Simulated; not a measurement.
**CH5B2NO: one molecule under many settings**

Aim: run CH5B2NO under a spread of inputs, and see what each costs and gives.

Method: the settings change from run to run; program: unnamed code, Gaussian basis.

### Step 1. The molecule

The geometry comes from an earlier relaxation with PBE0-D4 in a triple-zeta def2 set; it is a stationary point, not always the lowest conformer.

SMILES `BBC(=N)O`, 10 atoms, charge 0, spin multiplicity 1.

Atoms are counted from 1 here; the program's logs count them from 0.

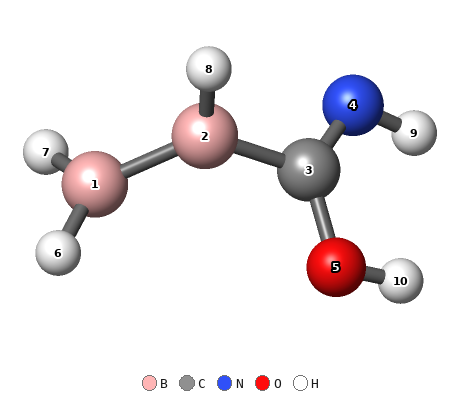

The structure; boron pink, carbon grey, nitrogen blue, oxygen red, hydrogen white; atoms are numbered from 1 in the order of the file.

Coordinates:

```xyz
10

B    -1.4109   -0.0225    1.3438
B    -0.8920    0.0421   -0.2082
C     0.6257    0.0103   -0.6194
N     1.0226   -1.0252   -1.2247
O     1.3658    1.0646   -0.2039
H    -1.6545    0.9798    1.9564
H    -1.5997   -1.0588    1.9146
H    -1.6880    0.0844   -1.1040
H     2.0352   -1.0810   -1.3491
H     2.2787    0.9549   -0.5024
```

### Step 2. revPBE/def2-mTZVPP

Set apart from the defaults: D4 dispersion.

File in.yaml:

```yaml
crystal:
  periodic: [false, false, false]
  atoms:
    - {symbol: B, position_ang: [-1.410901, -0.022452, 1.343774]}
    - {symbol: B, position_ang: [-0.891983, 0.042149, -0.208194]}
    - {symbol: C, position_ang: [0.625683, 0.010336, -0.619416]}
    - {symbol: N, position_ang: [1.022557, -1.025181, -1.224717]}
    - {symbol: O, position_ang: [1.365785, 1.064587, -0.203888]}
    - {symbol: H, position_ang: [-1.654549, 0.979793, 1.956406]}
    - {symbol: H, position_ang: [-1.599730, -1.058837, 1.914609]}
    - {symbol: H, position_ang: [-1.688017, 0.084448, -1.104021]}
    - {symbol: H, position_ang: [2.035223, -1.080972, -1.349149]}
    - {symbol: H, position_ang: [2.278733, 0.954928, -0.502402]}
basis:
  gaussian: {orbitals: def2-mTZVPP}
hamiltonian: {xc: {name: revPBE}, dispersion: d4}
```

The run is started by

```
dft run in.yaml --threads 2 --pin off --events-out ev --progress --plain --max-ram 4352MiB
```

Standard output:

```text
Functional definition: revPBE
  name "revPBE"
  cite "Zhang & Yang, Phys. Rev. Lett. 80, 890 (1998) doi:10.1103/PhysRevLett.80.890"
  cite "Perdew, Burke & Ernzerhof, Phys. Rev. Lett. 77, 3865 (1996) doi:10.1103/PhysRevLett.77.3865"
  parameter kappa = 1.245
  parameter beta = 0.06672455060314922
  exchange = pbe_x(kappa = kappa, mu = beta*pi^2/3)
  correlation = pbe_c(beta = beta)
1127 factors; their error is unknown
mean field evaluation 1: about -5996.9418 eV, gradient 6.7e1 eV
mean field evaluation 2: about -5938.8669 eV, gradient 1.4e2 eV
mean field evaluation 4: about -6006.0978 eV, gradient 1.3e1 eV
mean field evaluation 8: about -6006.4919 eV, gradient 2.9e-1 eV
mean field evaluation 16: about -6006.4706 eV, gradient 4.5e-4 eV
mean field -6006.47057382 eV, -220.7337222559 hartree, gradient 3.9e-5 eV, S^2 0.000000; 0 other end points of the search recorded, 0 dependent functions left out
reference -6006.47063032 eV, -220.7337243321 hartree; 18, 18 occupied and 112, 112 virtual orbitals, 1127 factors
Total energy: -6007.01909696 eV, -220.7538801095 hartree
```

Wall time 1.3 s (2 threads of Arm Neoverse V2, shared host).

### Step 3. MP2/STO-3G

Options: unrestricted orbitals.

Changes to in.yaml since step 2:

```diff
@@ -14,3 +14,5 @@
 basis:
-  gaussian: {orbitals: def2-mTZVPP}
-hamiltonian: {xc: {name: revPBE}, dispersion: d4}
+  gaussian: {orbitals: STO-3G}
+magnetization: {spin_polarized: true, initial_magnetization: 0}
+hamiltonian: {xc: {name: HF}}
+correlation: {method: mp2}
```

Same command.

Standard output:

```text
Functional definition: HF
  name "HF"
  cite "Fock, Z. Phys. 61, 126 (1930) doi:10.1007/BF01340294"
  parent pbe
  exchange = exact_x
  correlation = 0
411 factors; integrals over basis functions are off by at most 1.6e-4 eV
mean field evaluation 1: about -5888.9631 eV, gradient 2.2e1 eV
mean field evaluation 2: about -5889.1202 eV, gradient 2.2e1 eV
mean field evaluation 4: about -5892.6090 eV, gradient 2.1e0 eV
mean field evaluation 8: about -5892.6638 eV, gradient 8.7e-5 eV
mean field evaluation 16: about -5892.6750 eV, gradient 4.0e-2 eV
mean field -5892.67447694 eV, -216.5517928293 hartree, gradient 3.9e-6 eV, S^2 0.111876; 3 other end points of the search recorded, 0 dependent functions left out
5 core orbitals not correlated: weight in the atoms' cores, before any rotation towards them, 1.000 or more for the frozen orbitals, at most 0.000 for the correlated occupied ones
reference -5892.67447694 eV, -216.5517928293 hartree; 13, 13 occupied and 12, 12 virtual orbitals, 411 factors
second order -5.58776821 eV of doubles, -0.00000000 eV of singles
Total energy: -5898.26224515 eV, -216.7571395235 hartree
```

Run time: 0.2 s. Hardware: 2 threads of Arm Neoverse V2, shared host.

⟨S²⟩ 0.112. The spin excess of 0.11 shows a contaminated determinant.

### Step 4. BLYP/6-31++G**

Set apart from the defaults: unrestricted orbitals, coordinates scaled by 0.96.

File in.yaml:

```yaml
crystal:
  periodic: [false, false, false]
  atoms:
    - {symbol: B, position_ang: [-1.354465, -0.021554, 1.290023]}
    - {symbol: B, position_ang: [-0.856304, 0.040463, -0.199866]}
    - {symbol: C, position_ang: [0.600656, 0.009923, -0.594640]}
    - {symbol: N, position_ang: [0.981655, -0.984174, -1.175728]}
    - {symbol: O, position_ang: [1.311153, 1.022003, -0.195732]}
    - {symbol: H, position_ang: [-1.588367, 0.940602, 1.878150]}
    - {symbol: H, position_ang: [-1.535741, -1.016483, 1.838025]}
    - {symbol: H, position_ang: [-1.620497, 0.081070, -1.059861]}
    - {symbol: H, position_ang: [1.953814, -1.037733, -1.295183]}
    - {symbol: H, position_ang: [2.187584, 0.916731, -0.482306]}
basis:
  gaussian: {orbitals: "6-31++G**"}
magnetization: {spin_polarized: true, initial_magnetization: 0}
hamiltonian: {xc: {name: BLYP}}
```

Same command.

Standard output:

```text
Functional definition: BLYP
  name "BLYP"
  cite "Becke, Phys. Rev. A 38, 3098 (1988) doi:10.1103/PhysRevA.38.3098"
  cite "Lee, Yang & Parr, Phys. Rev. B 37, 785 (1988) doi:10.1103/PhysRevB.37.785"
  parameter beta = 0.0042
  parameter a = 0.04918
  parameter b = 0.132
  parameter c = 0.2533
  parameter d = 0.349
  exchange = b88_x(beta = beta)
  correlation = lyp_c(a = a, b = b, c = c, d = d)
1204 factors; their error is unknown
mean field evaluation 1: about -5990.3903 eV, gradient 5.4e1 eV
mean field evaluation 2: about -5936.2283 eV, gradient 1.0e2 eV
mean field evaluation 4: about -6002.9923 eV, gradient 1.5e1 eV
mean field evaluation 8: about -6003.8332 eV, gradient 1.6e-1 eV
mean field evaluation 16: about -6003.7589 eV, gradient 1.6e-3 eV
mean field -6003.75887735 eV, -220.6340692487 hartree, gradient 9.3e-6 eV, S^2 0.000000; 0 other end points of the search recorded, 0 dependent functions left out
reference -6003.75933392 eV, -220.6340860272 hartree; 18, 18 occupied and 107, 107 virtual orbitals, 1204 factors
Total energy: -6003.75933392 eV, -220.6340860272 hartree
```

Run time: 3.1 s. Hardware: 2 threads of Arm Neoverse V2, shared host.

⟨S²⟩ 0.000.

### Step 5. SPW92/def2-mTZVPP

This run has unrestricted orbitals.

File in.yaml:

```yaml
crystal:
  periodic: [false, false, false]
  atoms:
    - {symbol: B, position_ang: [-1.410901, -0.022452, 1.343774]}
    - {symbol: B, position_ang: [-0.891983, 0.042149, -0.208194]}
    - {symbol: C, position_ang: [0.625683, 0.010336, -0.619416]}
    - {symbol: N, position_ang: [1.022557, -1.025181, -1.224717]}
    - {symbol: O, position_ang: [1.365785, 1.064587, -0.203888]}
    - {symbol: H, position_ang: [-1.654549, 0.979793, 1.956406]}
    - {symbol: H, position_ang: [-1.599730, -1.058837, 1.914609]}
    - {symbol: H, position_ang: [-1.688017, 0.084448, -1.104021]}
    - {symbol: H, position_ang: [2.035223, -1.080972, -1.349149]}
    - {symbol: H, position_ang: [2.278733, 0.954928, -0.502402]}
basis:
  gaussian: {orbitals: def2-mTZVPP}
magnetization: {spin_polarized: true, initial_magnetization: 0}
hamiltonian: {xc: {name: SPW92}}
output: {forces: true}
```

Same command.

Standard output (excerpt; [...] marks lines left out):

```text
Functional definition: SPW92
  name "SPW92"
  cite "Dirac, Proc. Camb. Phil. Soc. 26, 376 (1930) doi:10.1017/S0305004100016108"
  cite "Slater, Phys. Rev. 81, 385 (1951) doi:10.1103/PhysRev.81.385"
  cite "Perdew & Wang, Phys. Rev. B 45, 13244 (1992) doi:10.1103/PhysRevB.45.13244"
[...]
1127 factors; their error is unknown
[...]
mean field -5955.54458822 eV, -218.8622268039 hartree, gradient 1.7e-5 eV, S^2 0.000000; 0 other end points of the search recorded, 0 dependent functions left out
[...]
reference -5955.54463091 eV, -218.8622283730 hartree; 18, 18 occupied and 112, 112 virtual orbitals, 1127 factors
Total energy: -5955.54463091 eV, -218.8622283730 hartree
Atom 0 at    -1.410901    -0.022452     1.343774 Å, force     0.260731     0.010254    -0.746497 eV/Å
Atom 1 at    -0.891983     0.042149    -0.208194 Å, force     0.255409    -0.054343     0.627717 eV/Å
Atom 2 at     0.625683     0.010336    -0.619416 Å, force    -0.326707     0.193456     0.165005 eV/Å
Atom 3 at     1.022557    -1.025181    -1.224717 Å, force    -0.384798     0.014636    -0.017303 eV/Å
Atom 4 at     1.365785     1.064587    -0.203888 Å, force    -0.743575     0.062384     0.227473 eV/Å
Atom 5 at    -1.654549     0.979793     1.956406 Å, force    -0.060984     0.193469     0.124551 eV/Å
Atom 6 at    -1.599730    -1.058837     1.914609 Å, force    -0.036929    -0.195730     0.132919 eV/Å
Atom 7 at    -1.688017     0.084448    -1.104021 Å, force    -0.152922     0.008639    -0.197632 eV/Å
Atom 8 at     2.035223    -1.080972    -1.349149 Å, force     0.475146    -0.149561    -0.071206 eV/Å
Atom 9 at     2.278733     0.954928    -0.502402 Å, force     0.714627    -0.083205    -0.245027 eV/Å
Dipole moment:     0.370994     0.195660     0.043842 e Å
```

Run time: 1.4 s. Hardware: 2 threads of Arm Neoverse V2, shared host.

Largest force 0.791 eV/Å, dipole 2.03 D, ⟨S²⟩ 0.000.

### Step 6. r2SCAN0/def2-SVP

Set apart from the defaults: atoms shaken by 0.08 Å, D3(BJ) with three-body dispersion.

File in.yaml:

```yaml
crystal:
  periodic: [false, false, false]
  atoms:
    - {symbol: B, position_ang: [-1.332703, -0.100701, 1.326205]}
    - {symbol: B, position_ang: [-0.845802, 0.069298, -0.211847]}
    - {symbol: C, position_ang: [0.589063, 0.124980, -0.626282]}
    - {symbol: N, position_ang: [0.996534, -1.006390, -1.140074]}
    - {symbol: O, position_ang: [1.376386, 1.122277, -0.375765]}
    - {symbol: H, position_ang: [-1.716520, 1.045014, 1.986478]}
    - {symbol: H, position_ang: [-1.625134, -1.014401, 1.885980]}
    - {symbol: H, position_ang: [-1.796536, -0.020722, -1.101942]}
    - {symbol: H, position_ang: [1.989468, -0.962161, -1.337096]}
    - {symbol: H, position_ang: [2.291270, 0.988595, -0.472509]}
basis:
  gaussian: {orbitals: def2-SVP}
hamiltonian: {xc: {name: r2SCAN0}, dispersion: d3bjatm}
```

The command is unchanged.

Standard output (excerpt; [...] marks lines left out):

```text
Functional definition: r2SCAN0
  name "r2SCAN0"
  cite "Bursch, Neugebauer, Ehlert & Grimme, J. Chem. Phys. 156, 134105 (2022) doi:10.1063/5.0086040"
  cite "Furness, Kaplan, Ning, Perdew & Sun, J. Phys. Chem. Lett. 11, 8208 (2020) doi:10.1021/acs.jpclett.0c02405"
  cite "Furness, Kaplan, Ning, Perdew & Sun, J. Phys. Chem. Lett. 11, 9248 (2020) doi:10.1021/acs.jpclett.0c03077"
  parent r2scan
[...]
1071 factors; their error is unknown
[...]
mean field -5996.31138483 eV, -220.3603789465 hartree, gradient 1.2e-5 eV, S^2 0.000000; 0 other end points of the search recorded, 0 dependent functions left out
reference -5996.31139308 eV, -220.3603792499 hartree; 18, 18 occupied and 77, 77 virtual orbitals, 1071 factors
Total energy: -5996.36723571 eV, -220.3624314287 hartree
```

It took 1.9 s on 2 threads of Arm Neoverse V2, shared host.

[end of part 1 of 2]
